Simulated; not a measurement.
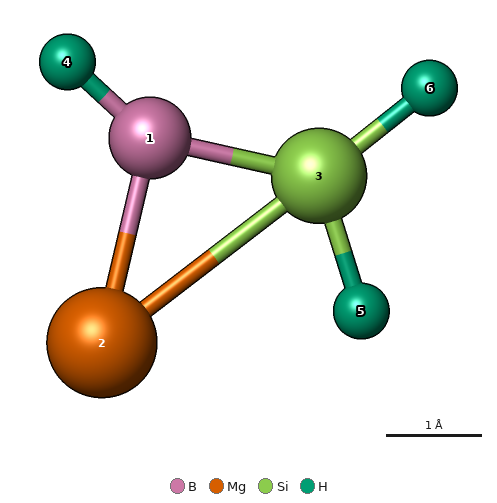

*The structure as given in the input (ball-and-stick view, seen on its broad side; atoms are numbered from 1 in the order of the input). Sticks mark near contacts.*

**Run report: MgBSiH$_{3}$, single-point calculation**

System: MgBSiH$_{3}$.
Method: RHF-CCSD(T), frozen core/def2-TZVPP.

The geometry comes from this level: PBE0-D4/def2-TZVP.

## Input
```yaml
crystal:
  periodic: [false, false, false]
  atoms:
    - {symbol: B, position_ang: [-0.852323, -0.551910, -0.321021]}
    - {symbol: Mg, position_ang: [0.739188, -2.060576, -0.025703]}
    - {symbol: Si, position_ang: [0.294443, 0.791375, 0.182653]}
    - {symbol: H, position_ang: [-1.924985, -0.904375, -0.684052]}
    - {symbol: H, position_ang: [1.700922, 0.468315, 0.565541]}
    - {symbol: H, position_ang: [0.042756, 2.257171, 0.282582]}
basis:
  gaussian: {orbitals: def2-TZVPP}
correlation: {method: ccsd_t}
```

Hardware: 2 threads of Arm Neoverse V1, 95 GiB of memory available, shared host.

Run as:
```bash
dft run in.yaml --threads 2 --pin off --events-out ev --progress --plain --max-ram 4352MiB
```

## Log
```
Functional definition: HF
  name "HF"
  cite "Fock, Z. Phys. 61, 126 (1930) doi:10.1007/BF01340294"
  parent pbe
  exchange = exact_x
  correlation = 0
939 factors; integrals over basis functions are off by at most 1.0e-3 eV
mean field evaluation 1: about -14008.4170 eV, gradient 1.9e1 eV
mean field evaluation 2: about -14008.5573 eV, gradient 1.9e1 eV
mean field evaluation 4: about -14010.1634 eV, gradient 3.0e0 eV
mean field evaluation 8: about -14010.2087 eV, gradient 1.6e-1 eV
mean field evaluation 16: about -14009.6122 eV, gradient 1.1e1 eV
mean field evaluation 32: about -13987.7415 eV, gradient 3.7e1 eV
mean field evaluation 64: about -14002.5438 eV, gradient 2.2e-2 eV
mean field evaluation 96: about -14005.4689 eV, gradient 4.5e0 eV
mean field -14010.20887237 eV, -514.8656795990 hartree, gradient 2.3e-6 eV, S^2 0.000000; 2 other end points of the search recorded, 0 dependent functions left out; unrestricted orbitals would lower it
7 core orbitals not correlated: weight in the atoms' cores, before any rotation towards them, 1.000 or more for the frozen orbitals, at most 0.000 for the correlated occupied ones
reference -14010.20887237 eV, -514.8656795990 hartree; 10, 10 occupied and 130, 130 virtual orbitals, 939 factors
second order -12.01360719 eV of doubles, -0.00000000 eV of singles
cycle   1  -12.52924834 eV  change   -5.2e-1 eV  update   1.0e-1
cycle   2  -12.86303875 eV  change   -3.3e-1 eV  update   3.8e-2
cycle   3  -12.96036145 eV  change   -9.7e-2 eV  update   2.0e-2
cycle   4  -12.95601515 eV  change    4.3e-3 eV  update   6.6e-3
cycle   5  -12.95570097 eV  change    3.1e-4 eV  update   2.6e-3
cycle   6  -12.95603622 eV  change   -3.4e-4 eV  update   8.2e-4
cycle   7  -12.95623195 eV  change   -2.0e-4 eV  update   2.8e-4
cycle   8  -12.95636596 eV  change   -1.3e-4 eV  update   1.1e-4
cycle   9  -12.95637901 eV  change   -1.3e-5 eV  update   4.2e-5
cycle  10  -12.95636486 eV  change    1.4e-5 eV  update   1.8e-5
```

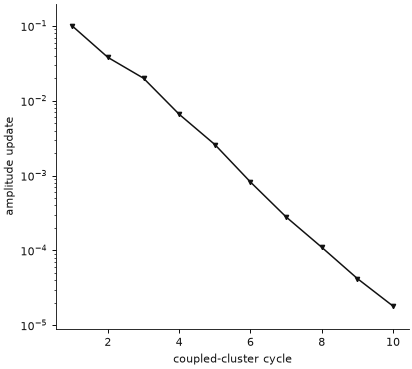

*Convergence of the coupled-cluster equations: amplitude update against the coupled-cluster cycle.*

The residual falls at every step.

```
perturbative correction -0.56415503 eV, -0.0207323148 hartree
Total energy: -14023.72939226 eV, -515.3625495402 hartree
```

## Results in brief

| quantity | value |
| --- | --- |
| outcome | converged |
| total energy | −14023.7294 eV |
| mean-field energy | −14010.2089 eV |
| CCSD correlation | −12.9564 eV |
| (T) correction | −0.5642 eV |
| T1 diagnostic | 0.015 |
| SCF solution under orbital rotations | stable within restricted orbitals |
| wall time | 23 s (CPU time 44 s) |
| peak memory | 0.94 GiB |
